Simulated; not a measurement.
# NaCaLaF6 (P3): G0W0 on DFT+U starts

Aim: G0W0 for NaCaLaF6 (P3) as the U on La f of the start is raised.

Program: an electronic-structure code. Level of theory: G0W0 on a series of starts, plane waves, PAW. Results are calculated unless marked as measured.

**1. Starting point**

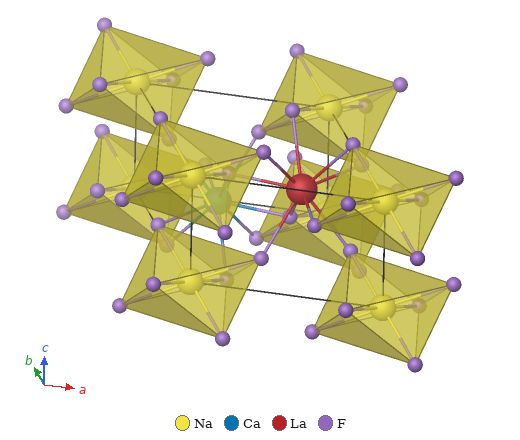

The cell as given, slightly off an axis (sodium yellow, calcium blue, lanthanum red, fluorine purple). Some periodic images of atoms are drawn too.

The cell and positions are those that the Materials Project relaxed with its own functionals (PBE, PBE+U or r2SCAN), kept fixed. Spin-orbit coupling is left out unless a step names it.

**2. Start PBE**

G0W0 replaces the xc potential by the self-energy, built once from these orbitals. Only a window of levels is corrected, while the sums run over the empty bands that the input names. This step takes PAW set soft_1 files.

This step: G0W0 on PBE, plane waves, PAW; PAW set soft_1.

Input file input.yaml:

```yaml
crystal:
  lattice:
    - [6.1683248711, 0.0, 0.0]
    - [-3.0841624356, 5.3419260372, 0.0]
    - [0.0, 0.0, 3.787766]
  atoms:
    - { symbol: Na, position: [0.0, 0.0, 0.003997] }
    - { symbol: Ca, position: [0.33333333, 0.66666667, 0.256985] }
    - { symbol: La, position: [0.66666667, 0.33333333, 0.742299] }
    - { symbol: F, position: [0.61256, 0.917031, 0.753901] }
    - { symbol: F, position: [0.304471, 0.38744, 0.753901] }
    - { symbol: F, position: [0.082969, 0.695529, 0.753901] }
    - { symbol: F, position: [0.388879, 0.08089, 0.245005] }
    - { symbol: F, position: [0.692011, 0.611121, 0.245005] }
    - { symbol: F, position: [0.91911, 0.307989, 0.245005] }
kpoints:
  mp_grid: { grid: [3, 3, 4] }
hamiltonian:
  xc: pbe
  pseudopotentials: { kind: paw, paw: { folder: soft_1 } }
scf:
  occupations: { method: fixed }
gw:
  n_empty_bands: 520
  ecut_chi: 150.0
  qp_bands: [v3, c3]
  qp_kpoints: band_edges
  screening: { model: contour_deformation }
```

The run is started by

```bash
$ dft run input.yaml --threads 2 --pin off --max-ram 92160MiB --backend cuda --events-out ev --progress --plain --runs-dir out --devices 1 --max-vram 13GiB
```

Numbers of over 12 decimals in the logs are rounded to 6 here.

Log:

```text
GPUs: using 1 of 1 available (devices: 1).
Engine: dft, x86_64-unknown-linux-gnu
Pseudopotentials: kind: paw
Pseudopotential: Na, paw, valence charge 9, recommended cutoff 420 eV (normal), soft_1/Na.paw
Pseudopotential: Ca, paw, valence charge 10, recommended cutoff 420 eV (normal), soft_1/Ca.paw
Pseudopotential: La, paw, valence charge 11, recommended cutoff 420 eV (normal), soft_1/La.paw
Pseudopotential: F, paw, valence charge 7, recommended cutoff 420 eV (normal), soft_1/F.paw
Functional definition: PBE
  parameter kappa = 0.804
  parameter beta = 0.066725
  exchange = pbe_x(kappa = kappa, mu = beta*pi^2/3)
  correlation = pbe_c(beta = beta)
device memory: the entry about to start is reckoned to put 1.5 GiB on a device that reports 61.2 GiB free (of which the cap on the GPU budget leaves the run 13.0 GiB)
GPU FFT provider: cuFFT
GPU libraries: cuBLAS 13.8.2, cuFFT 12.4.0, cuSOLVER 12.3.4
Crystal: 9 atoms, lattice volume = 124.810 Å³
Basis set: ecut = 420 eV, 2419 PW (Γ)
Bands: 45, of which v1, the nominal top of the filled ones, is band 36 counted from 1 (35 counted from 0)
Symmetry: 3 space group operations
Space group: P3 (ITA 143), of the structure as read, at distance tolerance 5.0e-5 Å
k-points: 11 of 36 (time reversal used)
Non-local potential: Na, projectors of the file, l = 0: 3, l = 1: 2, l = 2: 1
Non-local potential: Ca, projectors of the file, l = 0: 3, l = 1: 2, l = 2: 2
Non-local potential: La, projectors of the file, l = 0: 3, l = 1: 2, l = 2: 2, l = 3: 3
Non-local potential: F, projectors of the file, l = 0: 2, l = 1: 2, l = 2: 1
PAW form: soft (Blöchl's): semilocal exchange-correlation on the pseudo side does not see the compensation charge
PAW one-centre angular grid: Na, 110 points (default); XC on 64 Gauss nodes
PAW one-centre angular grid: Ca, 110 points (default); XC on 64 Gauss nodes
PAW one-centre angular grid: La, 590 points (default); XC on 64 Gauss nodes
PAW one-centre angular grid: F, 110 points (default); XC on 64 Gauss nodes
Initial density: superposition of atomic densities (chi_scale 0.1, normalization cell, long waves kept (reshape's long-wave potential 0.01 eV rms))
Initial wavefunctions: pseudopotential atomic-orbital guess
GPU buffer pool allocated for 54675 grid points (all kernels)
GPU transforms: local potential and band sums: pruned to the plane-wave sphere, on 45×45×25
Functional: x = pbe(κ = 0.804, μ = 0.219515), c = pbe(β = 0.066725)
SCF iter   1: F=—  HF=-14428.644316 eV  |F-HF|=—  |Δ(HF+E_count)|=         —  Δρ=1.64e-1  dr2=3.42e1  ethr=3.10e-3  ⟨swp⟩=4.6  Hψ=1668  notcnv=0  defer=42
preconditioner: auto → Resta (q_TF=auto, 2.489 Å⁻¹)  ε∞=6.2  [insulator: Δε(μ)=1.536 eV  Ē_g=11.246 eV  n_scr=32 (ndim 8)  ℏωp=25.7 eV  f_vac=0.005  ε∞_Penn≈6.2]
SCF iter   2: F=—  HF=-14421.971852 eV  |F-HF|=—  |Δ(HF+E_count)|=    6.67e0  Δρ=6.81e-2  dr2=3.80e0  ethr=3.10e-3  ⟨swp⟩=4.5  Hψ=1420  notcnv=0  defer=28
SCF iter   3: F=—  HF=-14421.158375 eV  |F-HF|=—  |Δ(HF+E_count)|=   8.13e-1  Δρ=2.49e-2  dr2=9.22e-1  ethr=3.10e-3  ⟨swp⟩=3.1  Hψ=970  notcnv=0  defer=47
SCF iter   4: F=—  HF=-14420.941502 eV  |F-HF|=—  |Δ(HF+E_count)|=   2.17e-1  Δρ=7.05e-3  dr2=1.03e-1  ethr=1.28e-3  ⟨swp⟩=3.6  Hψ=1033  notcnv=0  defer=50
SCF iter   5: F=—  HF=-14420.931706 eV  |F-HF|=—  |Δ(HF+E_count)|=   9.80e-3  Δρ=3.35e-3  dr2=1.76e-2  ethr=1.43e-4  ⟨swp⟩=3.8  Hψ=968  notcnv=0  defer=55
SCF iter   6: F=—  HF=-14420.934765 eV  |F-HF|=—  |Δ(HF+E_count)|=   3.06e-3  Δρ=7.06e-4  dr2=6.68e-4  ethr=2.45e-5  ⟨swp⟩=3.7  Hψ=966  notcnv=0  defer=77
SCF iter   7: F=—  HF=-14420.935468 eV  |F-HF|=—  |Δ(HF+E_count)|=   7.04e-4  Δρ=5.42e-4  dr2=2.37e-4  ethr=9.28e-7  ⟨swp⟩=2.4  Hψ=916  notcnv=0  defer=77
SCF iter   8: F=—  HF=-14420.935447 eV  |F-HF|=—  |Δ(HF+E_count)|=   2.18e-5  Δρ=1.80e-4  dr2=4.04e-5  ethr=3.29e-7  ⟨swp⟩=2.0  Hψ=869  notcnv=0  defer=77
[...]
k-point 2: bands = [... 32 lower, 3.2273, 3.2273, 3.3624, 3.3624, 9.9491, 10.1289, 10.1796, 10.1796, ... 5 higher]
  k-point 10: bands = [... 32 lower, 3.2252, 3.3677, 3.3802, 3.4820, 10.0251, 10.1471, 10.1652, 10.1686, ... 5 higher]
--- G₀W₀: contour deformation, 6 samples at zero and on the imaginary axis and 0 off it, 36 q-points, 520 empty bands' worth ---
  eigenvalues of the whole cell's RPA ε∞ on this k-mesh (on a slab, of 1 + 4πα/V) = 2.3137, 2.3137, 2.3999; static W/v taken at q = 0 is 0.426274
  bands read: the sum over 556 bands ends inside a degenerate multiplet in 1 slot, whose members it reads at an even weight; the widest, k=0: bands 556 to 557 (counted from 1) at 1/2 each
  gw.qp_kpoints: band_edges: 11 of 11 stored k-points solved, in 1 pass; an edge of the gap read off the rows below is read off those points alone
  `?` marks the rows in doubt; gw_qp.tsv's column doubts and the gw_qp event give each row's grounds
    ik  band        ε_KS         Σx   Σc(E_QP)       V_xc       Z   E_QP_lin       E_QP  E_QP is
     0    34      3.4883   -31.5956     5.5914   -24.0859  0.7799     1.5260     1.5700  root
     0    35      3.4883   -31.5956     5.5914   -24.0859  0.7799     1.5260     1.5700  root
     0    36      3.5165   -31.7614     5.6775   -24.1524  0.7788     1.5401     1.5851  root
     0    37     10.0991   -18.9261    -8.2843   -31.8349  0.7834    15.2842    14.7235  root ?
     0    38     10.1605   -20.6276    -9.1955   -34.7657  0.7722    15.8836    15.1032  root ?
     0    39     10.1911   -20.5901    -9.1430   -34.6617  0.7731    15.8849    15.1196  root ?
     1    34      3.1593   -31.0546     5.6253   -23.4430  0.7775     1.1228     1.1730  root
     1    35      3.3182   -31.2589     5.6081   -23.6877  0.7788     1.3074     1.3552  root
     1    36      3.3514   -31.2865     5.6693   -23.6402  0.7778     1.3254     1.3745  root
     1    37     10.0228   -19.7314    -8.7327   -33.2743  0.7787    15.4907    14.8330  root ?
     1    38     10.1444   -20.5990    -9.1823   -34.7259  0.7726    15.8647    15.0889  root ?
     1    39     10.1752   -20.5271    -9.0072   -34.4338  0.7742    15.8115    15.0747  root ?
     2    34      3.2273   -31.2190     5.6947   -23.5285  0.7772     1.1809     1.2314  root
     2    35      3.3624   -31.3703     5.7286   -23.6562  0.7766     1.3268     1.3769  root
     2    36      3.3624   -31.3703     5.7286   -23.6562  0.7766     1.3268     1.3769  root
     2    37      9.9491   -20.0736    -8.9384   -33.9217  0.7774    15.5611    14.8588  root ?
     2    38     10.1289   -20.5667    -9.1566   -34.6656  0.7730    15.8400    15.0712  root ?
     2    39     10.1796   -20.4014    -9.0307   -34.3299  0.7746    15.8135    15.0774  root ?
     3    34      3.3070   -31.2830     5.6351   -23.6736  0.7783     1.2841     1.3328  root
     3    35      3.3874   -31.4680     5.6769   -23.8325  0.7779     1.3812     1.4287  root
     3    36      3.4940   -31.5713     5.6332   -23.9974  0.7790     1.5074     1.5532  root
     3    37     10.0899   -19.4824    -8.5829   -32.8150  0.7802    15.4642    14.8395  root ?
     3    38     10.1650   -20.6744    -9.2001   -34.8186  0.7720    15.8920    15.1091  root ?
     3    39     10.1913   -20.5768    -9.1285   -34.6294  0.7732    15.8776    15.1155  root ?
     4    34      3.2931   -31.2547     5.6831   -23.5864  0.7769     1.2577     1.3080  root
     4    35      3.3729   -31.3561     5.6356   -23.7561  0.7785     1.3606     1.4085  root
[...]
4    37     10.0255   -19.8271    -8.7651   -33.4177  0.7783    15.5174    14.8510  root ?
     4    38     10.1450   -20.5900    -9.1577   -34.6860  0.7728    15.8540    15.0834  root ?
[...]
9    35      3.3762   -31.2831     5.5546   -23.7756  0.7796     1.3764     1.4233  root
     9    36      3.3978   -31.4330     5.6632   -23.8174  0.7778     1.3980     1.4454  root
[...]
9    38     10.1268   -20.5463    -9.1294   -34.6116  0.7732    15.8259    15.0627  root ?
     9    39     10.1555   -20.3573    -9.0418   -34.3086  0.7752    15.8006    15.0650  root ?
    10    34      3.3677   -31.3568     5.5945   -23.8097  0.7793     1.3684     1.4151  root
    10    35      3.3802   -31.4601     5.6876   -23.8173  0.7772     1.3772     1.4250  root
    10    36      3.4820   -31.5548     5.6731   -23.9281  0.7783     1.4814     1.5284  root
    10    37     10.0251   -19.8590    -8.7765   -33.4673  0.7781    15.5262    14.8568  root ?
    10    38     10.1471   -20.6233    -9.1620   -34.7248  0.7726    15.8595    15.0867  root ?
    10    39     10.1652   -20.4659    -8.9846   -34.3463  0.7747    15.7908    15.0609  root ?
[key lines of the parts left out:]
SCF converged after 11 iterations
Free energy (F): -14420.935453 eV
Fermi energy:    3.516546 eV
```

Wall time 27 s (1 × NVIDIA H100 80GB HBM3 (shared by 6 runs) with 2 threads of AMD EPYC 7R13 (Zen 3), shared host); peak memory 1.7 GiB; 33 s of CPU time.

In the SCF lines HF is the Harris–Foulkes energy and dr2 the Hartree energy of the density residual, in eV; the loop may stop once dr2 is under the threshold and the program's other checks hold. Hψ counts applications of the Hamiltonian.

This step gave:

```
bands summed                                 : 556
RPA ε∞ on this mesh (eigenvalues)            : 2.314, 2.314, 2.400
plane waves in the screening matrix          : 511
q-points in the mesh                         : 36
G0W0 gap on the mesh                         : 13.14 eV
k of the valence top                         : 0, 0, 0
k of the conduction bottom                   : 0, 0, 0
starting gap on the mesh                     : 6.433 eV
Z at the valence top                         : 0.7788
Z at the conduction bottom                   : 0.7834
least direct G0W0 gap on the computed points : 13.14 eV
```

The gap on the mesh goes from 6.43 eV to 13.14 eV, a correction of +6.71 eV, though a band edge has moved to another state. The program marks an edge row as in doubt.

**3. Start PBE+U(La-f,3)**

A Hubbard term shifts the chosen shell in the start, and with it the screening and the orbitals.

This step: G0W0 on PBE+U, plane waves, PAW; PAW set soft_1.

input.yaml, as its differences from that of step 2:

```diff
@@ -19,2 +19,5 @@
   xc: pbe
+  hubbard:
+    projectors: ortho-atomic
+    sites: [{ species: La, l: f, u_eff: 3.0 }]
   pseudopotentials: { kind: paw, paw: { folder: soft_1 } }
```

Log:

```text
GPUs: using 1 of 1 available (devices: 1).
[...]
GPU FFT provider: cuFFT
GPU libraries: cuBLAS 13.8.2, cuFFT 12.4.0, cuSOLVER 12.3.4
Crystal: 9 atoms, lattice volume = 124.810 Å³
Basis set: ecut = 420 eV, 2419 PW (Γ)
Bands: 45, of which v1, the nominal top of the filled ones, is band 36 counted from 1 (35 counted from 0)
[... 1 set-up line left out ...]
[...]
k-points: 11 of 36 (time reversal used)
[...]
GPU buffer pool allocated for 54675 grid points (all kernels)
[...]
SCF iter   1: F=—  HF=-14427.489731 eV  |F-HF|=—  |Δ(HF+E_count)|=         —  Δρ=1.47e-1  dr2=2.50e1  ethr=3.10e-3  ⟨swp⟩=5.5  Hψ=1740  notcnv=0  defer=35
[...]
SCF iter  11: F=-14420.545877 eV  HF=-14420.545877 eV  |F-HF|=6.74e-9  |Δ(HF+E_count)|=   7.92e-8  Δρ=2.32e-6  dr2=8.85e-9  ethr=1.39e-10  ⟨swp⟩=14.5  Hψ=2374  notcnv=0
SCF 1 converged in 11 iterations: F = -14420.545877 eV  dr2 = 8.85e-9
[...]
2    37     11.0973   -20.0532    -7.9561   -32.5370  0.8006    15.9970    15.6250  root ?
     2    38     11.2477   -19.6431    -7.7950   -31.8836  0.8015    16.0493    15.6932  root ?
     2    39     11.2477   -19.6431    -7.7950   -31.8836  0.8015    16.0493    15.6932  root ?
[...]
3    37     11.0523   -16.9881    -6.7422   -27.5360  0.8134    15.0678    14.8579  root ?
[...]
9    36      3.4326   -31.4469     5.6608   -23.7855  0.7805     1.3845     1.4321  root
[...]
9    39     11.2570   -20.0773    -7.9320   -32.5344  0.7998    16.1610    15.7820  root ?
    10    34      3.3950   -31.3689     5.5791   -23.8002  0.7820     1.3592     1.4054  root
    10    35      3.4220   -31.4820     5.6795   -23.7969  0.7801     1.3684     1.4163  root
    10    36      3.5121   -31.5658     5.6558   -23.9186  0.7810     1.4741     1.5207  root
    10    37     11.0899   -18.7841    -7.4357   -30.4474  0.8055    15.6134    15.3175  root ?
    10    38     11.2456   -19.9075    -7.8359   -32.2226  0.8006    16.0895    15.7249  root ?
    10    39     11.2529   -20.0131    -7.8547   -32.3649  0.8003    16.1195    15.7500  root ?
[key lines of the parts left out:]
SCF converged after 11 iterations
Free energy (F): -14420.545877 eV
Fermi energy:    3.547177 eV
```

It took 32 s on 1 × NVIDIA H100 80GB HBM3 (shared by 6 runs) with 2 threads; peak memory 1.7 GiB; 46 s of CPU time.

Numbers from this step:

* bands summed: 556
* RPA ε∞ on this mesh (eigenvalues): 2.298, 2.298, 2.378
* plane waves in the screening matrix: 511
* q-points in the mesh: 36
* G0W0 gap on the mesh: 11.03 eV
* k of the valence top: 0, 0, 0
* k of the conduction bottom: 0, 0, 0
* starting gap on the mesh: 7.265 eV
* Z at the valence top: 0.7816
* Z at the conduction bottom: 0.8601
* least direct G0W0 gap on the computed points: 11.03 eV

Against the run with 3×3×4 mesh, 520 empty bands, screening to 150 eV, PAW set soft_1 files on PBE, the gap moves by −2.11 eV, while the start moved by +0.83 eV.

**4. Start PBE+U(La-f,5)**

input.yaml, as its differences from that of step 3:

```diff
@@ -21,3 +21,3 @@
     projectors: ortho-atomic
-    sites: [{ species: La, l: f, u_eff: 3.0 }]
+    sites: [{ species: La, l: f, u_eff: 5.0 }]
   pseudopotentials: { kind: paw, paw: { folder: soft_1 } }
```

Log:

```text
GPUs: using 1 of 1 available (devices: 1).
[...]
GPU FFT provider: cuFFT
GPU libraries: cuBLAS 13.8.2, cuFFT 12.4.0, cuSOLVER 12.3.4
Crystal: 9 atoms, lattice volume = 124.810 Å³
Basis set: ecut = 420 eV, 2419 PW (Γ)
Bands: 45, of which v1, the nominal top of the filled ones, is band 36 counted from 1 (35 counted from 0)
[... 1 set-up line left out ...]
[...]
k-points: 11 of 36 (time reversal used)
[...]
10    35      3.4430   -31.4934     5.6794   -23.7909  0.7810     1.3717     1.4199  root
    10    36      3.5269   -31.5709     5.6524   -23.9144  0.7818     1.4761     1.5227  root
    10    37     11.7632   -16.1115    -6.2071   -25.5192  0.8233    15.0833    14.9638  root ?
    10    38     11.9760   -17.2630    -6.6203   -27.3901  0.8190    15.6402    15.4829  root ?
    10    39     11.9793   -15.8596    -6.0248   -25.0728  0.8253    15.2853    15.1676  root ?
[key lines of the parts left out:]
SCF converged after 10 iterations
Free energy (F): -14420.338149 eV
Fermi energy:    3.562219 eV
```

Elapsed: 35 s, on 1 × NVIDIA H100 80GB HBM3 (shared by 6 runs) with 2 threads; peak memory 1.7 GiB.

Numbers from this step:

```
bands summed                                 : 556
RPA ε∞ on this mesh (eigenvalues)            : 2.294, 2.294, 2.371
plane waves in the screening matrix          : 511
G0W0 gap on the mesh                         : 10.39 eV
k of the valence top                         : 0, 0, 0
k of the conduction bottom                   : 0, 0, 0
starting gap on the mesh                     : 7.317 eV
least direct G0W0 gap on the computed points : 10.39 eV
```

Against the run with 3×3×4 mesh, 520 empty bands, screening to 150 eV, PAW set soft_1 files on PBE+U(La-f,3), the gap moves by −0.63 eV, while the start moved by +0.05 eV.

**5. Start PBE+U(La-f,8)**

input.yaml, as its differences from that of step 4:

```diff
@@ -21,3 +21,3 @@
     projectors: ortho-atomic
-    sites: [{ species: La, l: f, u_eff: 5.0 }]
+    sites: [{ species: La, l: f, u_eff: 8.0 }]
   pseudopotentials: { kind: paw, paw: { folder: soft_1 } }
```

Log:

```text
GPUs: using 1 of 1 available (devices: 1).
[...]
GPU FFT provider: cuFFT
GPU libraries: cuBLAS 13.8.2, cuFFT 12.4.0, cuSOLVER 12.3.4
Crystal: 9 atoms, lattice volume = 124.810 Å³
Basis set: ecut = 420 eV, 2419 PW (Γ)
Bands: 45, of which v1, the nominal top of the filled ones, is band 36 counted from 1 (35 counted from 0)
[... 1 set-up line left out ...]
[...]
k-points: 11 of 36 (time reversal used)
[...]
1    35      3.3743   -31.2680     5.5886   -23.6585  0.7826     1.3056     1.3533  root
[...]
10    36      3.5431   -31.5763     5.6533   -23.9103  0.7821     1.4835     1.5304  root
    10    37     12.1203    -8.6453    -3.7513   -14.0321  0.8581    13.7741    13.7559  root
    10    38     12.2422   -10.3468    -4.4142   -16.5942  0.8458    14.1017    14.0753  root
    10    39     12.3224    -9.5030    -4.2108   -15.4475  0.8508    14.0784    14.0561  root
[key lines of the parts left out:]
SCF converged after 10 iterations
Free energy (F): -14420.085109 eV
Fermi energy:    3.578706 eV
```

Wall time 24 s (1 × NVIDIA H100 80GB HBM3 (shared by 6 runs) with 2 threads); peak memory 1.8 GiB.

Numbers from this step:

```
bands summed                                 : 556
RPA ε∞ on this mesh (eigenvalues)            : 2.292, 2.292, 2.368
plane waves in the screening matrix          : 511
G0W0 gap on the mesh                         : 10.35 eV
k of the valence top                         : 0, 0, 0
k of the conduction bottom                   : 0, 0, 0
starting gap on the mesh                     : 7.321 eV
least direct G0W0 gap on the computed points : 10.35 eV
```

Against the run with 3×3×4 mesh, 520 empty bands, screening to 150 eV, PAW set soft_1 files on PBE+U(La-f,5), the gap moves by −0.04 eV.

**6. The series**

All with 3×3×4 mesh, 520 empty bands, screening to 150 eV, PAW set soft_1 files. Times are wall times on 1 × NVIDIA H100 80GB HBM3 (shared by 6 runs) with 2 threads of AMD EPYC 7R13 (Zen 3), shared host, good to a factor of about two.

| U on La f (eV) | starting gap (eV) | G0W0 gap (eV) | shift (eV) | mean RPA ε∞ | time |
| --- | --- | --- | --- | --- | --- |
| 0 | 6.43 | 13.14 | +6.71 | 2.34 | 27 s |
| 3 | 7.27 | 11.03 | +3.76 | 2.32 | 32 s |
| 5 | 7.32 | 10.39 | +3.08 | 2.32 | 35 s |
| 8 | 7.32 | 10.35 | +3.03 | 2.32 | 24 s |

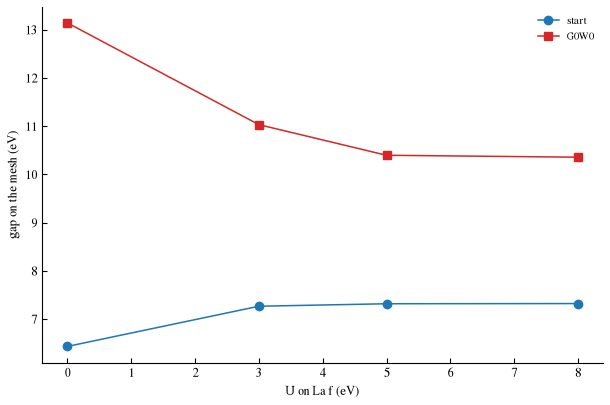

Starting and G0W0 gaps against the U on La f.

**7. Outcome**

```yaml
pbe: start 6.43 eV, G0W0 13.14 eV
pbe_u_la_f_3: start 7.27 eV, G0W0 11.03 eV
pbe_u_la_f_5: start 7.32 eV, G0W0 10.39 eV
pbe_u_la_f_8: start 7.32 eV, G0W0 10.35 eV
known_limits: not at the basis limit; f levels unsure; no spin-orbit coupling; coarse k mesh
```

From 0 to 8 eV the starting gap changes by +0.89 eV and the G0W0 gap by −2.78 eV, while the mean ε∞ goes from 2.34 to 2.32. Between PBE and PBE+U(La-f,3) the G0W0 conduction edge passes to a state of another character (Σx -18.9 against -9.0 eV), so the series joins unlike states. Near the crossing the other state may lie outside the window of levels solved, and the gap is then an upper bound. Bands and cutoff are finite, so the gap is not at the basis limit. The miss can reach some tenths of an eV and take either sign; the mesh is an error of its own. The 3×3×4 mesh is coarse for this cell (its supercell is 15 Å along the shortest edge). The RPA ε∞ on it, from the PBE start, is 2.31 and 2.40; such meshes misread the long-range screening, most where the gap is narrow. Empty 4f levels lie among the conduction bands. Their place in the start is unsure; it enters the screening, and the edge itself where they lie low. The many-body steps are scalar-relativistic: spin-orbit coupling is not in them. The program marks a band-edge row as in doubt, so the gap is less sure than its digits.

[Paths, hosts, dates, memory and timing lines, banners, echoed tables and standing remarks are left out of the program output.]

[Logs are printed without paths, hosts, clocks, repeated set-up lines and the standing remarks that a program may print on its own settings, such as how far it seeks lower states.]

[Runs of the session that timed out or met a known fault of the program may be left out.]

[Cells called generated may have been cut or substituted from an entry of the Crystallography Open Database or the Materials Project.]

[Hosts, paths, dates, database ids (printed as entryN), source tags and the programs' standing remarks are cut or masked in the printed files.]
